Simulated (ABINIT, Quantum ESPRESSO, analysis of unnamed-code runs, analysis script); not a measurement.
## Te_O in Li2O (Fm-3m): levels and formation energies (Quantum ESPRESSO)

At which Fermi levels does Te_O in Li2O (Fm-3m) change its charge? Model: a cell of 81 host atoms with 1 O taken out and 1 Te put in.

Program: Quantum ESPRESSO 7.5. Level of theory: Quantum ESPRESSO plane-wave DFT, PBEsol, GBRV 1.5 PBEsol potentials. Results are calculated unless marked as measured.

## Step 1: The starting structure

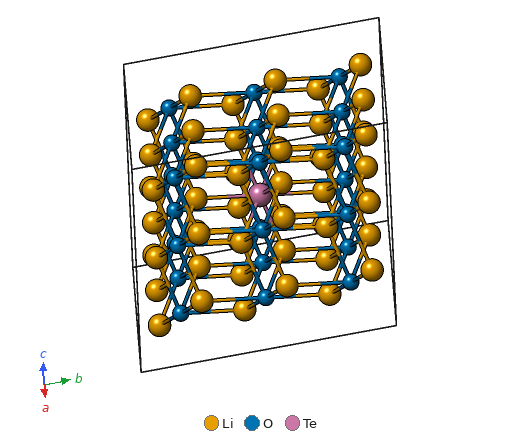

The starting structure, seen slightly off an axis (lithium orange, oxygen blue, tellurium pink).

The cell holds 81 atoms: 54 Li, 26 O and 1 Te. Cell: a = 9.719 Å, b = 9.719 Å, c = 9.719 Å, α = 60.0°, β = 60.0°, γ = 60.0°. It derives from Li2O (space group Fm-3m). Nearest the centre at fractional (0.667, 0.333, 0.667): Te72 at 0.00 Å, Li31 at 1.98 Å, Li68 at 1.98 Å, Li44 at 1.98 Å, Li62 at 1.98 Å, Li58 at 1.98 Å, Li34 at 1.98 Å, Li40 at 1.98 Å.

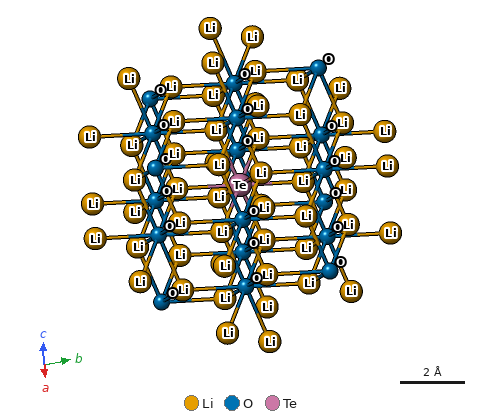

The atoms within 5 Å of the centre.

As a file:

```xyz
81
Lattice="0.0000 6.8726 6.8726 6.8726 0.0000 6.8726 6.8726 6.8726 0.0000" Properties=species:S:1:pos:R:3 pbc="T T T"
Li    3.4363    3.4363    3.4363
Li    1.1454    1.1454    1.1454
O     0.0000    0.0000    0.0000
Li    5.7272    5.7272    3.4363
Li    3.4363    3.4363    1.1454
O     2.2909    2.2909    0.0000
Li    8.0180    8.0180    3.4363
Li    5.7272    5.7272    1.1454
O     4.5817    4.5817    0.0000
Li    5.7272    3.4363    5.7272
Li    3.4363    1.1454    3.4363
O     2.2909    0.0000    2.2909
Li    8.0180    5.7272    5.7272
Li    5.7272    3.4363    3.4363
O     4.5817    2.2909    2.2909
Li   10.3089    8.0180    5.7272
Li    8.0180    5.7272    3.4363
O     6.8726    4.5817    2.2909
Li    8.0180    3.4363    8.0180
Li    5.7272    1.1454    5.7272
O     4.5817    0.0000    4.5817
Li   10.3089    5.7272    8.0180
Li    8.0180    3.4363    5.7272
O     6.8726    2.2909    4.5817
Li   12.5997    8.0180    8.0180
Li   10.3089    5.7272    5.7272
O     9.1634    4.5817    4.5817
Li    3.4363    5.7272    5.7272
Li    1.1454    3.4363    3.4363
O     0.0000    2.2909    2.2909
Li    5.7272    8.0180    5.7272
Li    3.4363    5.7272    3.4363
O     2.2909    4.5817    2.2909
Li    8.0180   10.3089    5.7272
Li    5.7272    8.0180    3.4363
O     4.5817    6.8726    2.2909
Li    5.7272    5.7272    8.0180
Li    3.4363    3.4363    5.7272
O     2.2909    2.2909    4.5817
Li    8.0180    8.0180    8.0180
Li    5.7272    5.7272    5.7272
O     4.5817    4.5817    4.5817
Li   10.3089   10.3089    8.0180
Li    8.0180    8.0180    5.7272
O     6.8726    6.8726    4.5817
Li    8.0180    5.7272   10.3089
Li    5.7272    3.4363    8.0180
O     4.5817    2.2909    6.8726
Li   10.3089    8.0180   10.3089
Li    8.0180    5.7272    8.0180
O     6.8726    4.5817    6.8726
Li   12.5997   10.3089   10.3089
Li   10.3089    8.0180    8.0180
O     9.1634    6.8726    6.8726
Li    3.4363    8.0180    8.0180
Li    1.1454    5.7272    5.7272
O     0.0000    4.5817    4.5817
Li    5.7272   10.3089    8.0180
Li    3.4363    8.0180    5.7272
O     2.2909    6.8726    4.5817
Li    8.0180   12.5997    8.0180
Li    5.7272   10.3089    5.7272
O     4.5817    9.1634    4.5817
Li    5.7272    8.0180   10.3089
Li    3.4363    5.7272    8.0180
O     2.2909    4.5817    6.8726
Li    8.0180   10.3089   10.3089
Li    5.7272    8.0180    8.0180
O     4.5817    6.8726    6.8726
Li   10.3089   12.5997   10.3089
Li    8.0180   10.3089    8.0180
Te    6.8726    9.1634    6.8726
Li    8.0180    8.0180   12.5997
Li    5.7272    5.7272   10.3089
O     4.5817    4.5817    9.1634
Li   10.3089   10.3089   12.5997
Li    8.0180    8.0180   10.3089
O     6.8726    6.8726    9.1634
Li   12.5997   12.5997   12.5997
Li   10.3089   10.3089   10.3089
O     9.1634    9.1634    9.1634
```

Known beforehand: the electronic dielectric constant, 2.94, and the static one, 7.43, from a response run on this crystal (DFPT, PBEsol, ph.x of Quantum ESPRESSO) at that run's own cell.

The cell's shortest repeat is 9.7 Å.

## Step 2: Quantum ESPRESSO: the charge states

Each charge needs its own total energy at its own relaxed structure. The first state starts from small random displacements of the atoms near the defect, and the others from the structure of a charge already relaxed. A uniform background keeps charged cells neutral.

Method: Quantum ESPRESSO plane-wave DFT, PBEsol, GBRV 1.5 PBEsol potentials. One state in full; the table below says how the others differ.

File pw.in:

```
&CONTROL
  calculation = 'relax'
  prefix = 'pwscf'
  outdir = './tmp'
  pseudo_dir = './pseudo'
  tprnfor = .true.
  disk_io = 'low'
  nstep = 70
  forc_conv_thr = 0.00078
  etot_conv_thr = 0.0001
/
&SYSTEM
  ibrav = 0
  nat = 81
  ntyp = 3
  ecutwfc = 40
  ecutrho = 324
  nbnd = 167
  occupations = 'fixed'
  nspin = 2
  starting_magnetization(1) = 0.1667
  starting_magnetization(2) = 0.0833
  starting_magnetization(3) = 0.0833
  tot_magnetization = 1
  tot_charge = -1
  nosym = .true.
/
&ELECTRONS
  conv_thr = 8d-08
  electron_maxstep = 100
  mixing_beta = 0.3
/
&IONS
  ion_dynamics = 'bfgs'
/
ATOMIC_SPECIES
Li     6.9400 li_pbesol_v1.4.uspp.F.UPF
O     15.9990 o_pbesol_v1.2.uspp.F.UPF
Te   127.6000 te_pbesol_v1.uspp.F.UPF
CELL_PARAMETERS angstrom
   0.0000000000    6.8725859232    6.8725859232
   6.8725859232    0.0000000000    6.8725859232
   6.8725859232    6.8725859232    0.0000000000
ATOMIC_POSITIONS crystal
Li     0.2491716054    0.2508713711    0.2490896672
Li     0.0838459849    0.0811053983    0.0845250181
[... 6 atom lines left out ...]
O      0.0095094961   -0.0093192838    0.6668541001
[... 21 atom lines left out ...]
Li     0.5681993280    0.2347468701    0.5672410151
[... 2 atom lines left out ...]
Li     0.5669263214    0.2356372295    0.9620216330
[... 5 atom lines left out ...]
Li     0.5671248569    0.6301418149    0.5678112158
[... 3 atom lines left out ...]
Li     0.3707505249    0.4321104595    0.7647977521
[... 12 atom lines left out ...]
O      0.6661236602   -0.0089805588    0.0096363339
Li     0.9629346565    0.2348468994    0.5678180042
[... 3 atom lines left out ...]
Li     0.7647910173    0.0380368592    0.7659599323
O      0.6665452611   -0.0094832552    0.6668850908
[... 4 atom lines left out ...]
Li     0.7657111029    0.4332752168    0.3697326049
[... 2 atom lines left out ...]
Li     0.7645794070    0.4323795050    0.7665310257
Te     0.6669323745    0.3341446981    0.6657787275
[... 8 atom lines left out ...]
O      0.6661867105    0.6766539667    0.6671918658
K_POINTS crystal
1
0.25 0.25 0.25 1.0
```

File pp_potential.in:

```
&INPUTPP
  prefix = 'pwscf'
  outdir = './tmp'
  filplot = 'potential.dat'
  plot_num = 11
/
&PLOT
  nfile = 1
  filepp(1) = 'potential.dat'
  iflag = 3
  output_format = 6
  fileout = 'potential.cube'
/
```

Launch:

```sh
$ OMP_NUM_THREADS=1 mpirun -n 4 pw.x -in pw.in > pw.out
$ OMP_NUM_THREADS=1 mpirun -n 4 pp.x -in pp_potential.in > pp_potential.out
```

Log:

```text
[shortened: banners, details of potentials and solvers, and blank lines are left out]
     Message from routine setup:
     the system is metallic, specify occupations
     one sub-group per band group will be used
     scalapack distributed-memory algorithm (size of sub-group:  2*  2 procs)
     bravais-lattice index     =            0
     lattice parameter (alat)  =      18.3668  a.u.
     unit-cell volume          =    4381.1400 (a.u.)^3
     number of atoms/cell      =           81
     number of atomic types    =            3
     number of electrons       =       325.00 (up: 163.00, down: 162.00)
     number of Kohn-Sham states=          167
     kinetic-energy cutoff     =      40.0000  Ry
     charge density cutoff     =     324.0000  Ry
     scf convergence threshold =      8.0E-08
     mixing beta               =       0.3000
     number of iterations used =            8  plain     mixing
     energy convergence thresh.=      1.0E-04
     force convergence thresh. =      7.8E-04
     Exchange-correlation= SLA  PW   PSX  PSC
                           (   1   4  10   8   0   0   0)
     nstep                     =           70
     crystal axes: (cart. coord. in units of alat)
               a(1) = (   0.000000   0.707107   0.707107 )
               a(2) = (   0.707107   0.000000   0.707107 )
               a(3) = (   0.707107   0.707107   0.000000 )
     PseudoPot. # 1 for Li read from file:
     li_pbesol_v1.4.uspp.F.UPF
     Pseudo is Ultrasoft, Zval =  3.0
     PseudoPot. # 2 for O  read from file:
     o_pbesol_v1.2.uspp.F.UPF
     Pseudo is Ultrasoft + core correction, Zval =  6.0
[...]
energy             old  =   -1646.4484198367 Ry
     energy             new  =   -1646.4484673753 Ry
     CASE: energy            _new < energy            _old
     new trust radius        =       0.0037672796 bohr
[...]
ATOMIC_POSITIONS (crystal)
Li               0.2490517492        0.2512393727        0.2492263127
[...]
Self-consistent Calculation
     iteration #  1     ecut=    40.00 Ry     beta= 0.30
     total energy              =   -1646.44850406 Ry
     estimated scf accuracy    <       0.00002101 Ry
     total magnetization       =     1.00 Bohr mag/cell
[...]
iteration #  9     ecut=    40.00 Ry     beta= 0.30
[...]
k = 0.1768 0.1768 0.1768 ( 18717 PWs)   bands (ev):
   -39.2522 -39.1962 -39.1765 -39.1759 -39.1433 -39.1384 -39.1380 -39.1330
[...]
k = 0.1768 0.1768 0.1768 ( 18717 PWs)   bands (ev):
   -39.2476 -39.1916 -39.1719 -39.1712 -39.1376 -39.1327 -39.1323 -39.1267
[...]
highest occupied, lowest unoccupied level (ev):     8.3906    8.5440
!    total energy              =   -1646.44850587 Ry
     estimated scf accuracy    <          3.5E-10 Ry
[...]
total magnetization       =     1.00 Bohr mag/cell
     absolute magnetization    =     1.15 Bohr mag/cell
     convergence has been achieved in   9 iterations
     Forces acting on atoms (cartesian axes, Ry/au):
     atom    1 type  1   force =     0.00011832   -0.00006198    0.00002762
[...]
Total force =     0.002791     Total SCF correction =     0.000025
[...]
bfgs converged in   7 scf cycles and   6 bfgs steps
[...]
End of BFGS Geometry Optimization
     Final energy             =   -1646.4485058662 Ry
[...]
ATOMIC_POSITIONS (crystal)
Li               0.2490517492        0.2512393727        0.2492263127
[...]
JOB DONE.
```

Elapsed: 13 min, on 4 MPI ranks of Arm Neoverse V2, shared host; peak memory 1.9 GiB.

The runs, on 4 MPI ranks of Arm Neoverse V2, shared host:

```csv
charge,moment held (μB),k-points,occupations,outcome,force calls,largest force component (eV/Å),time
0,no spin,"one point at (¼, ¼, ¼)",fixed,converged,13,0.019,11 min
−1,1,"one point at (¼, ¼, ¼)",fixed,converged,7,0.015,13 min
+1,1,"one point at (¼, ¼, ¼)",fixed,not converged,-,-,13 min
+1,1,"one point at (¼, ¼, ¼)",0.01 eV wide,converged,9,0.020,19 min
```

## Step 3: Corrections and levels

A charged cell interacts with its periodic copies and the background. The energy of a point charge, screened by the host's static dielectric constant, removes the leading part. The potential at far atoms (Gaussian weight of 0.7 Å), less the host's and less the model's, gives a shift, which enters times the charge.

The host is the defect-free supercell at the same k-points; band edges come from the unit cell, dense mesh. Chemical potentials: Li (bcc), O (O2 molecule) and Te (trigonal tellurium), in the same program.

Quantum ESPRESSO, by state, in eV:

```csv
charge,moment (μB),"energy over the host, electrons at the valence top",point-charge term,shift at far sites,its spread,correction
0,0,84.412,0.000,0.217,0.139,0.000
−1,1,90.079,0.323,0.345,0.162,-0.021
+1,1,82.882,0.323,0.188,0.139,0.511
```

Potentials at atomic sites for charge −1, some of the atoms:

| atom | distance from the model charge, at the starting site (Å) | potential less the host's (eV) | point-charge model (eV) |
| --- | --- | --- | --- |
| Li62 | 2.350 | 0.741 | 0.213 |
| Li68 | 2.360 | 0.743 | 0.210 |
| O39 | 3.330 | 0.301 | 0.007 |
| O18 | 3.335 | 0.344 | 0.006 |
| Li35 | 3.840 | 0.153 | -0.052 |
| Li16 | 3.842 | 0.133 | -0.052 |
| Li55 | 3.844 | 0.145 | -0.052 |
| Li50 | 3.847 | 0.134 | -0.052 |
| Li43 | 3.848 | 0.151 | -0.052 |
| O3 | 4.607 | -0.095 | -0.110 |
| Li74 | 4.987 | 0.362 | -0.090 |
| Li17 | 4.989 | 0.386 | -0.090 |
| Li4 | 4.991 | 0.392 | -0.090 |
| O42 | 5.608 | 0.268 | -0.109 |
| Li32 | 5.940 | 0.389 | -0.113 |
| Li19 | 5.956 | -0.050 | -0.134 |

Levels between the charges obtained, the lowest state of each, in eV from the valence top:

```csv
level,corrected,uncorrected
(+1/0),1.019,1.530
(0/−1),5.646,5.667
```

Limit set by the element alone; other compounds of these elements are not counted. Chemical potentials from the elements' reference states: Li 0.00 eV, O -5.64 eV, Te 0.00 eV. Formation energies (Li-rich), with the Fermi level at the valence top and at the conduction bottom (gap 4.89 eV):

```
charge  at valence top (eV)  at conduction bottom (eV)  correction included (eV)
    +1                 0.97                       5.86                      0.51
     0                 1.99                       1.99                      0.00
    −1                 7.63                       2.74                     -0.02
```

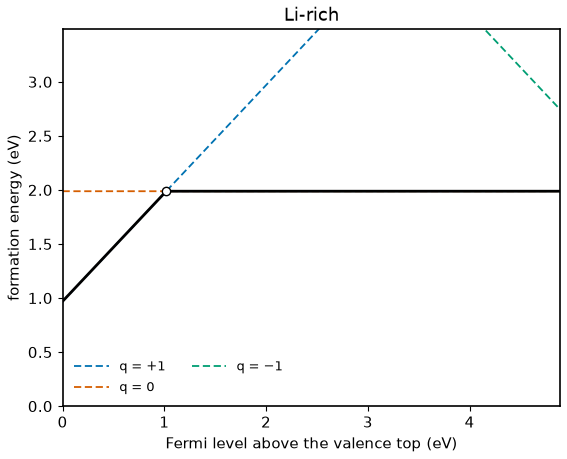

Formation energy against Fermi level; the thick line follows the lowest charge state and circles mark the transition levels.

Limit set by the element alone; other compounds of these elements are not counted. Chemical potentials from the elements' reference states: O 0.00 eV, Li -2.82 eV, Te 0.00 eV. Formation energy by charge state (O-rich; gap 4.89 eV):

```
charge  at valence top (eV)  at conduction bottom (eV)  correction included (eV)
    +1                 6.61                      11.50                      0.51
     0                 7.63                       7.63                      0.00
    −1                13.27                       8.38                     -0.02
```

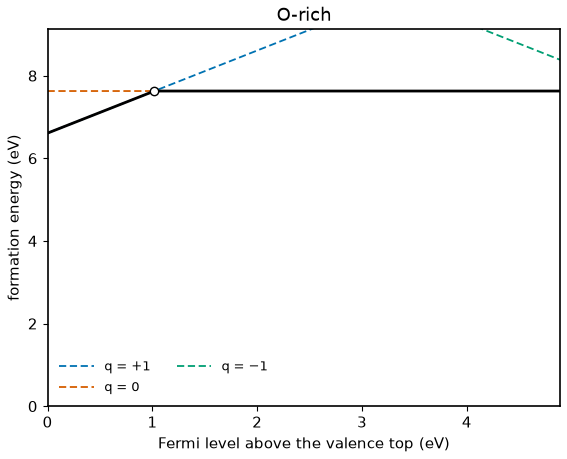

Formation energy against Fermi level; the thick line follows the lowest charge state and circles mark the transition levels.

## Step 4: Summary of results

```
gap of the host                                                                                            : 4.89 eV
level (plus 1/0)                                                                                           : 1.02 eV above the valence top
formation energy at charge plus 1, Fermi level at the valence top, the exchanged atoms from their elements : 6.61 eV
formation energy at charge 0, Fermi level at the valence top, the exchanged atoms from their elements      : 7.63 eV
```

With Quantum ESPRESSO, Te_O has (+1/0) at 1.02 eV above the valence top, in a gap of 4.89 eV (charges −1 to +1 were run). The largest correction, 0.511 eV at charge +1, is 0.323 eV from the point charge and 0.188 eV from the shift. Of the steps between neighbouring charges, (0/−1) (5.65 eV) lies outside the gap. Where such a step puts a carrier into a host band, it costs more at these k-points than at the band edge (no band-filling term is applied), and its value means little; where the carrier stays bound, the too small gap or a large relaxation puts the step outside. At charge −1 the highest filled level, taken at these k-points, reaches the height of the host's conduction bottom or passes it, so a bound state there is at best a resonance with the band. The potential shift scatters over the far sites; times the charge that is up to 0.16 eV, a measure of how far the corrections hold. The foreign element is taken from its own standard phase; compounds that it forms with the host's elements would lower its chemical potential, for oxides and fluorides by several eV, and raise these energies as much. The elemental reference is the O2 molecule, taken at 0 K, with no correction of the binding and no zero-point energy. Limits: one k-point off the zone centre stands for the whole zone; PBEsol makes the gap too small and tends to spread out bound carriers; spin–orbit coupling, which can matter with heavy atoms, is left out.

[Logs are printed without paths, hosts, clocks, repeated set-up lines and the standing remarks that a program may print on its own settings, such as how far it seeks lower states.]

[Hosts, paths, dates, database ids (printed as entryN), source tags and the programs' standing remarks are cut or masked in the printed files.]

[Where a table of states has a column of steps, it counts the stored structures, which are thinned; the runs took as many ionic steps or more.]

[For some hosts the program warned that the k-mesh of the response run may be too coarse for force constants and the static dielectric constant; such warnings are not shown here.]
